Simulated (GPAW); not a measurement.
# FeCo (Wairauite): what the settings do to the optical spectrum

Aim: to see which settings the spectrum of FeCo (Wairauite) depends on, and what each costs.

Main program and level: GPAW 26.7.0; DFT, PBE, plane-wave PAW (GPAW data sets), scalar-relativistic, RPA, optical limit.

## (1) Set-up

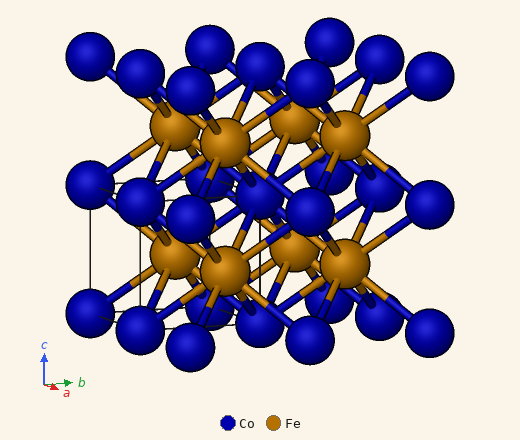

The starting structure, seen slightly off an axis (cobalt blue, iron orange). 2×2×2 cells are drawn. Some periodic images of atoms are drawn too.

Structure file:

```
Co Fe
1.0
     2.85700    0.00000    0.00000
     0.00000    2.85700    0.00000
     0.00000    0.00000    2.85700
Co Fe
1 1
Cartesian
  0.0000 0.0000 0.0000
  1.4285 1.4285 1.4285
```

## (2) Ground state

The self-consistent density comes first; it also tells whether there is a gap, which decides the occupations and the need for a Drude term.

This step: DFT, PBE, plane-wave PAW (GPAW data sets), scalar-relativistic, ground state (GPAW 26.7.0).

Input file gs.py:

```python
from ase import Atoms
from ase.dft.bandgap import bandgap
from gpaw import GPAW, PW, FermiDirac

atoms = Atoms(['Co', 'Fe'],
              cell=[[2.857000000000, 0.000000000000, 0.000000000000],
                    [0.000000000000, 2.857000000000, 0.000000000000],
                    [0.000000000000, 0.000000000000, 2.857000000000]],
              scaled_positions=[[0.000000000000, 0.000000000000, 0.000000000000],
                                [0.500000000000, 0.500000000000, 0.500000000000]],
              pbc=[True, True, True])
atoms.set_initial_magnetic_moments([2.0, 3.0])
atoms.calc = GPAW(mode=PW(400), xc='PBE', kpts={'size': (8, 8, 8), 'gamma': True},
                  occupations=FermiDirac(0.05), maxiter=150, txt='gs.txt')
print('energy (eV)', atoms.get_potential_energy())
print('Fermi level (eV)', atoms.calc.get_fermi_level())
print('valence electrons', atoms.calc.get_number_of_electrons())
print('gap (eV)', bandgap(atoms.calc, output=None)[0])
print('direct gap (eV)', bandgap(atoms.calc, direct=True, output=None)[0])
print('moments', atoms.get_magnetic_moments().round(3).tolist())
atoms.calc.write('gs.gpw')
```

Started as:

```bash
$ OMP_NUM_THREADS=1 python gs.py
```

Numbers of over 12 decimals in the logs are rounded to 6 here.

Log:

```text
__  _  _
 | _ |_)|_||  |
 |__||  | ||/\| - 26.7.0

Versions:
  Python: 3.12.14
  ASE:    3.29.0
  Numpy:  2.5.5
  Scipy:  1.18.1
  Libxc:  7.0.0

Input parameters:
  mode=PW(ecut=400.0),
  kpts=MonkhorstPack(size=(8, 8, 8), gamma=True),
  maxiter=150,
  occupations=Occupations(name='fermi-dirac', width=0.05, fixmagmom=False),
  xc=XC(name='PBE')

Diagonalizing LCAO Hamiltonian
Converting LCAO to pw mode
   .------.
[...]
|         15 |        24.679 |     0.000 |        25.773 |     0.000 |
|        ... |               |           |               |           |
|         17 |        35.432 |     0.000 |        37.509 |     0.000 |

No gap
No difference between direct/indirect transitions

--- standard output ---
energy (eV) -17.032047
Fermi level (eV) 10.212936
valence electrons 17.0
gap (eV) 0.0
direct gap (eV) 0.0
moments [1.845, 2.844]
[key lines of the parts left out:]
Converged in 12 steps
Free energy:     -17.036653
dipole moment: (-7.726784, -7.726784, -7.726784)  # |e|*Ang
```

Run time: 12 s. Hardware: 1 thread of Arm Neoverse V2, shared host; peak memory 0.13 GiB.

Read-outs, printed or worked out from the files:

```
energy       : -17.03 eV
Fermi energy : 10.21 eV
electrons    : 17
site moments : 1.845, 2.844 μB
```

There are states at the Fermi level within the smearing, so the occupations stay smeared and the carriers get a Drude term.

## (3) Bands for the response

At the fixed density, many empty bands are solved on the mesh of the response, since the spectrum sums over them.

This step: DFT, PBE, plane-wave PAW (GPAW data sets), scalar-relativistic, bands at fixed density (GPAW 26.7.0).

Input file nscf.py:

```python
from ase.dft.bandgap import bandgap
from gpaw import GPAW, FermiDirac

calc = GPAW('gs.gpw').fixed_density(kpts={'size': (16, 16, 16), 'gamma': True}, nbands=30, convergence={'bands': 24},
                                    occupations=FermiDirac(0.05), txt='nscf.txt')
print('gap (eV)', bandgap(calc, output=None)[0])
print('direct gap (eV)', bandgap(calc, direct=True, output=None)[0])
print('top band over the Fermi level (eV)', min(calc.get_eigenvalues(kpt=k)[23] for k in range(len(calc.get_ibz_k_points()))) - calc.get_fermi_level())
calc.write('full.gpw', mode='all')
```

Started as:

```bash
$ OMP_NUM_THREADS=1 python nscf.py
```

Log:

```text
Diagonalizing LCAO Hamiltonian
Converting LCAO to pw mode
convergence criteria:
- Maximum integral of absolute [eigenst]ate change: 4e-08 eV^2 / valence electron
maximum number of iterations: 150

SCF iterations
|iter     |      energy | eigst |  dens |  magmom |
|iter:   1||             | +2.20 |       |  +4.6270|
|iter:   2||             | +1.17 |       |  +4.6270|
|iter:   3||             | +0.34 |       |  +4.6270|
[...]
|iter:  26||             | -7.21 |       |  +4.6270|
|iter:  27||             | -7.32 |       |  +4.6270|
|iter:  28||             | -7.45c|       |  +4.6270|
SCF steps: 28
  __  _  _
 | _ |_)|_||  |
 |__||  | ||/\| - 26.7.0

Versions:
  Python: 3.12.14
  ASE:    3.29.0
  Numpy:  2.5.5
  Scipy:  1.18.1
  Libxc:  7.0.0

Input parameters:
  mode=PW(ecut=400.0),
  convergence={'bands': 24},
  gpts=array([14, 14, 14]),
  kpts=MonkhorstPack(size=(16, 16, 16), gamma=True),
  maxiter=150,
  nbands=30,
  occupations=Occupations(name='fermi-dirac', width=0.05, fixmagmom=False),
  parallel={},
  xc=XC(name='PBE')

--- standard output ---
gap (eV) 0.0
direct gap (eV) 0.0
top band over the Fermi level (eV) 25.323544
```

The job ended after 2 min (1 thread; peak memory 0.25 GiB).

## (4) Dielectric function, RPA

Local fields let the induced charge screen the field inside the cell, which as a rule lowers ε, most along directions where the density is uneven.

This step: DFT, PBE, plane-wave PAW (GPAW data sets), scalar-relativistic, RPA, optical limit (GPAW 26.7.0).

Input file df.py:

```python
from gpaw.response.df import DielectricFunction

df = DielectricFunction('full.gpw', frequencies={'type': 'nonlinear', 'domega0': 0.03, 'omega2': 8},
                        ecut=50,
                        eta=0.1,
                        nbands=24,
                        rate=0.03,
                        txt='df.txt')
for direction in ['x']:
    df.get_dielectric_function(xc='RPA', direction=direction, filename=f'df_{direction}.csv')
```

Started as:

```bash
$ OMP_NUM_THREADS=1 python df.py
```

Log:

```text
Using integrator: PointIntegrator
NonLinearFrequencyDescriptor(from 0.000 to 41.107 eV, 439 points)
Nonperiodic BCs:  [False False False]
Using integrator: PointIntegrator
NonLinearFrequencyDescriptor(from 0.000 to 41.107 eV, 439 points)
Nonperiodic BCs:  [False False False]
Using integrator: PointIntegrator

Calculating chi0 body with:
    Ground state adapter containing:
    Number of spins: 2
    Number of kpoints: 4096
    Number of irreducible kpoints: 165
    Number of completely occupied states: 4
    Number of partially occupied states: 12

[...]
Integral kind: spectral function wings

Calculating drude chi0 with:
    Number of frequency points:439
    Plasma frequency decay rate: 0.03 eV

    Ground state adapter containing:
    Number of spins: 2
    Number of kpoints: 4096
    Number of irreducible kpoints: 165
    Number of completely occupied states: 4
    Number of partially occupied states: 12

Symmetries of q_c:
    Direct symmetries (Uq -> q): 48
    Indirect symmetries (TUq -> q): 0
In total 48 allowed symmetries.

165 groups of equivalent kpoints. 95.9716796875% reduction.

Integral kind: intraband
Plasma frequency:
[[5.16+0.j 0.  +0.j 0.  +0.j]
 [0.  +0.j 5.16+0.j 0.  +0.j]
 [0.  +0.j 0.  +0.j 5.16+0.j]]
```

Wall time 14 s (1 thread); peak memory 0.26 GiB.

The Im ε, E ∥ x has structure finer than the step of the table below, so its rows give means over 2 eV, whole bins alone (the curve runs from 0.305 to 25.3 eV). Peaks (eV: height): 0.9: 27.5, 2.5: 23.8.

Sum at mesh points, not converged in k. The Im ε, E ∥ x by photon energy; means over each step:

```tsv
photon energy (eV)	Im ε, E ∥ x
2	20.7
4	7.34
6	4.10
8	2.45
10	2.52
12	1.93
14	1.39
16	0.968
18	0.894
20	0.996
22	0.718
24	0.478
```

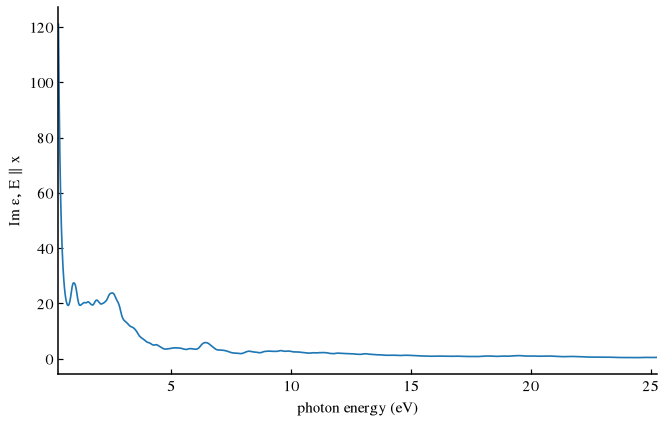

Im ε, E ∥ x, plotted against photon energy.

## (5) Broadening, 0.5 eV

Only the lines' width or shape changes, not the transitions.

Changes to df.py since step 4:

```diff
@@ -4,3 +4,3 @@
                         ecut=50,
-                        eta=0.1,
+                        eta=0.5,
                         nbands=24,
```

Started as:

```bash
$ OMP_NUM_THREADS=1 python df.py
```

Log:

```text
Using integrator: PointIntegrator
NonLinearFrequencyDescriptor(from 0.000 to 41.107 eV, 439 points)
Nonperiodic BCs:  [False False False]
Using integrator: PointIntegrator
NonLinearFrequencyDescriptor(from 0.000 to 41.107 eV, 439 points)
Nonperiodic BCs:  [False False False]
Using integrator: PointIntegrator

Calculating chi0 body with:
    Ground state adapter containing:
    Number of spins: 2
    Number of kpoints: 4096
    Number of irreducible kpoints: 165
    Number of completely occupied states: 4
    Number of partially occupied states: 12

[...]
Integral kind: spectral function wings

Calculating drude chi0 with:
    Number of frequency points:439
    Plasma frequency decay rate: 0.03 eV

    Ground state adapter containing:
    Number of spins: 2
    Number of kpoints: 4096
    Number of irreducible kpoints: 165
    Number of completely occupied states: 4
    Number of partially occupied states: 12

Symmetries of q_c:
    Direct symmetries (Uq -> q): 48
    Indirect symmetries (TUq -> q): 0
In total 48 allowed symmetries.

165 groups of equivalent kpoints. 95.9716796875% reduction.

Integral kind: intraband
Plasma frequency:
[[5.16+0.j 0.  +0.j 0.  +0.j]
 [0.  +0.j 5.16+0.j 0.  +0.j]
 [0.  +0.j 0.  +0.j 5.16+0.j]]
```

Run time: 14 s. Hardware: 1 thread; peak memory 0.27 GiB.

The Im ε has structure finer than the step of the table below, so its rows give means over 1 eV, whole bins alone (the curve runs from 0.305 to 25.3 eV). Peaks (eV: height): base run 0.9: 27.5, 2.5: 23.8.

The runs together. The Im ε by photon energy; means over each step:

```tsv
photon energy (eV)	base run	broadening, 0.5 eV
1	22.4	21.3
2	20.7	17.3
3	16.4	13.7
4	6.61	7.31
5	3.83	4.55
6	4.13	4.10
7	3.58	3.49
8	2.25	2.59
9	2.56	2.58
10	2.62	2.48
11	2.16	2.16
12	1.93	1.92
13	1.67	1.66
14	1.32	1.38
15	1.16	1.18
16	0.943	1.01
17	0.885	0.935
18	0.897	0.924
19	0.972	0.965
20	0.996	0.961
21	0.883	0.866
22	0.742	0.738
23	0.571	0.605
24	0.449	0.517
```

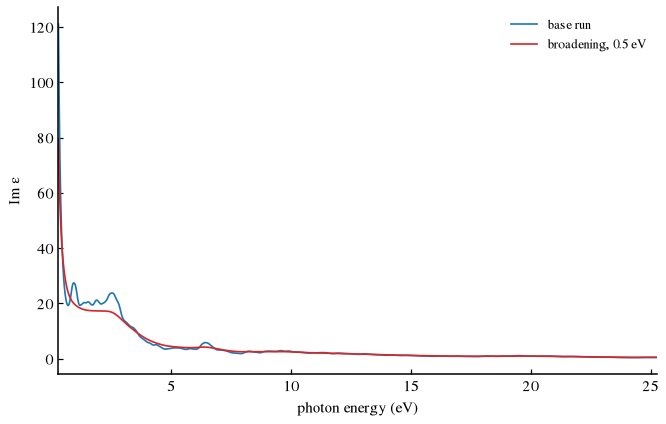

Im ε, plotted against photon energy.

## (6) Local-field cutoff, 15 eV

Local fields come from the short-wavelength part of the response; the cutoff sets how many plane waves describe it.

Changes to df.py since step 5:

```diff
@@ -3,4 +3,4 @@
 df = DielectricFunction('full.gpw', frequencies={'type': 'nonlinear', 'domega0': 0.03, 'omega2': 8},
-                        ecut=50,
-                        eta=0.5,
+                        ecut=15,
+                        eta=0.1,
                         nbands=24,
```

Started as:

```bash
$ OMP_NUM_THREADS=1 python df.py
```

Log:

```text
Using integrator: PointIntegrator
NonLinearFrequencyDescriptor(from 0.000 to 41.107 eV, 439 points)
Nonperiodic BCs:  [False False False]
Using integrator: PointIntegrator
NonLinearFrequencyDescriptor(from 0.000 to 41.107 eV, 439 points)
Nonperiodic BCs:  [False False False]
Using integrator: PointIntegrator

Calculating chi0 body with:
    Ground state adapter containing:
    Number of spins: 2
    Number of kpoints: 4096
    Number of irreducible kpoints: 165
    Number of completely occupied states: 4
    Number of partially occupied states: 12

[...]
Integral kind: spectral function wings

Calculating drude chi0 with:
    Number of frequency points:439
    Plasma frequency decay rate: 0.03 eV

    Ground state adapter containing:
    Number of spins: 2
    Number of kpoints: 4096
    Number of irreducible kpoints: 165
    Number of completely occupied states: 4
    Number of partially occupied states: 12

Symmetries of q_c:
    Direct symmetries (Uq -> q): 48
    Indirect symmetries (TUq -> q): 0
In total 48 allowed symmetries.

165 groups of equivalent kpoints. 95.9716796875% reduction.

Integral kind: intraband
Plasma frequency:
[[5.16+0.j 0.  +0.j 0.  +0.j]
 [0.  +0.j 5.16+0.j 0.  +0.j]
 [0.  +0.j 0.  +0.j 5.16+0.j]]
```

The job ended after 14 s (1 thread; peak memory 0.27 GiB).

This step gave:

```
centre of weight of the strongest loss peak in the window : 19.06 eV
```

The local-field cutoff is low, so local fields may not be converged.

The Im ε has structure finer than the step of the table below, so its rows give means over 1 eV, whole bins alone (the curve runs from 0.305 to 25.3 eV). Peaks (eV: height): base run 0.9: 27.5, 2.5: 23.8; local-field cutoff, 15 eV 0.9: 27.8, 2.5: 24.0.

The runs together. Table of Im ε by photon energy; means over each step:

```tsv
photon energy (eV)	base run	local-field cutoff, 15 eV
1	22.4	22.5
2	20.7	20.9
3	16.4	16.5
4	6.61	6.63
5	3.83	3.84
6	4.13	4.17
7	3.58	3.62
8	2.25	2.29
9	2.56	2.61
10	2.62	2.66
11	2.16	2.18
12	1.93	1.95
13	1.67	1.69
14	1.32	1.33
15	1.16	1.16
16	0.943	0.944
17	0.885	0.882
18	0.897	0.889
19	0.972	0.952
20	0.996	0.970
21	0.883	0.847
22	0.742	0.710
23	0.571	0.533
24	0.449	0.416
```

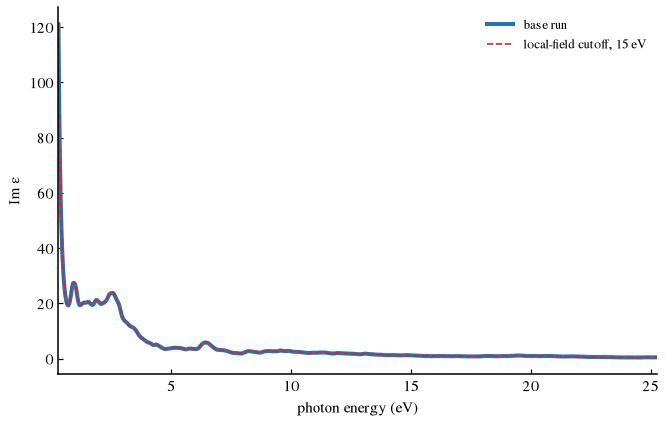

Im ε, plotted against photon energy.

## (7) One more variant

In this try the input is made faulty on purpose, to show what that does.

Changes to df.py since step 6:

```diff
@@ -3,5 +3,5 @@
 df = DielectricFunction('full.gpw', frequencies={'type': 'nonlinear', 'domega0': 0.03, 'omega2': 8},
-                        ecut=15,
+                        ecut=50,
                         eta=0.1,
-                        nbands=24,
+                        nbands=10,
                         rate=0.03,
```

Started as:

```bash
$ OMP_NUM_THREADS=1 python df.py
```

Log:

```text
Using integrator: PointIntegrator
NonLinearFrequencyDescriptor(from 0.000 to 10.735 eV, 231 points)
Nonperiodic BCs:  [False False False]
Using integrator: PointIntegrator
NonLinearFrequencyDescriptor(from 0.000 to 10.735 eV, 231 points)
Nonperiodic BCs:  [False False False]
Using integrator: PointIntegrator

Calculating chi0 body with:
    Ground state adapter containing:
    Number of spins: 2
    Number of kpoints: 4096
    Number of irreducible kpoints: 165
    Number of completely occupied states: 4
    Number of partially occupied states: 12

    Linear response parametrization:
    q_c: [0.0, 0.0, 0.0]
    Number of frequency points: 231
    Planewave cutoff: 50.0
    Number of bands: 10
    Number of planewaves: 19
    Broadening (eta): 0.1

Integrating chi0 body.

Symmetries of q_c:
    Direct symmetries (Uq -> q): 48
    Indirect symmetries (TUq -> q): 0
In total 48 allowed symmetries.

165 groups of equivalent kpoints. 95.9716796875% reduction.

Integral kind: spectral function

Calculating chi0 optical extensions with:
    Ground state adapter containing:
    Number of spins: 2
    Number of kpoints: 4096
    Number of irreducible kpoints: 165
    Number of completely occupied states: 4
    Number of partially occupied states: 12

    Linear response parametrization:
    Number of frequency points: 231
    Planewave cutoff: 50.0
    Number of bands: 10
    Number of planewaves: 19
    Broadening (eta): 0.1
Integrating chi0 head and wings.

Symmetries of q_c:
    Direct symmetries (Uq -> q): 48
    Indirect symmetries (TUq -> q): 0
In total 48 allowed symmetries.

165 groups of equivalent kpoints. 95.9716796875% reduction.

Integral kind: spectral function wings

Calculating drude chi0 with:
    Number of frequency points:231
    Plasma frequency decay rate: 0.03 eV

    Ground state adapter containing:
    Number of spins: 2
    Number of kpoints: 4096
    Number of irreducible kpoints: 165
    Number of completely occupied states: 4
    Number of partially occupied states: 12

Symmetries of q_c:
    Direct symmetries (Uq -> q): 48
    Indirect symmetries (TUq -> q): 0
In total 48 allowed symmetries.

165 groups of equivalent kpoints. 95.9716796875% reduction.

Integral kind: intraband
Plasma frequency:
[[5.16+0.j 0.  +0.j 0.  +0.j]
 [0.  +0.j 5.16+0.j 0.  +0.j]
 [0.  +0.j 0.  +0.j 5.16+0.j]]
```

Wall time 9.2 s (1 thread); peak memory 0.27 GiB.

The run finished. A setting was moved off its sound value on purpose, so it serves as a test and not as the result.

The fault put into the input: too few bands in the response.

The cure is to go back to the base run's input.

The runs together. The Im ε by photon energy; read off at these points:

```tsv
photon energy (eV)	sound run	this run
0.9	26.8	23.3
2.0	20.4	15.6
2.5	23.7	17.5
4.0	6.06	2.13
6.0	3.45	0.461
6.4	5.80	0.460
8.0	2.02	0.115
10.0	2.68	0.0181
12.0	2.01	-
14.0	1.26	-
16.0	0.924	-
18.0	0.922	-
20.0	0.974	-
22.0	0.771	-
24.0	0.459	-
```

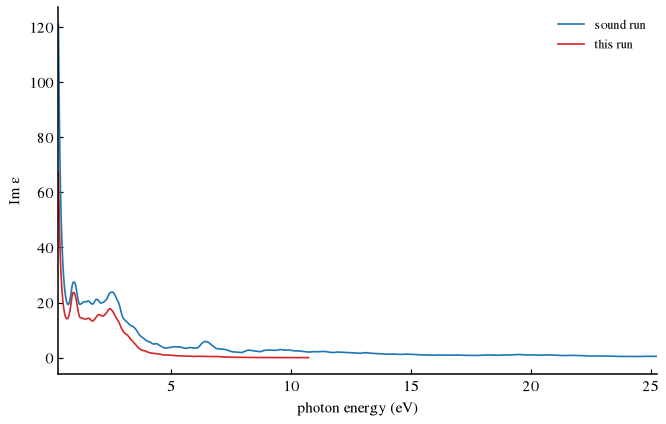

Im ε against photon energy.

## (8) Outcome

In words: The carriers' damping of 0.03 eV is typed, not computed; it shapes the response at the lowest energies. The magnetic state comes from one start and need not be the lowest. The curves end at 25 eV, about where the summed bands run out. In this version of GPAW the matrix elements of the optical limit are incomplete, which can lower ε − 1 by up to a tenth where first-row anions or d states rule, and shift it by more in d metals. GPAW's carrier term has the form −ωp²/(ω + i·rate)², which damps like twice the rate and fails at low energy, so the curves leave the lowest energies out. In the base run the sum runs over mesh points 0.14 Å⁻¹ apart with no interpolation, so peaks are partly noise of the mesh, and the Drude plasma energy, a sum over the Fermi surface, isn't converged.

[Machine, clock and banner lines and Python warnings are left out of the logs.]

[Logs are printed without paths, hosts, clocks, repeated set-up lines and the standing remarks that a program may print on its own settings, such as how far it seeks lower states.]

[Hosts, paths, dates, database ids (printed as entryN), source tags and the programs' standing remarks are cut or masked in the printed files.]
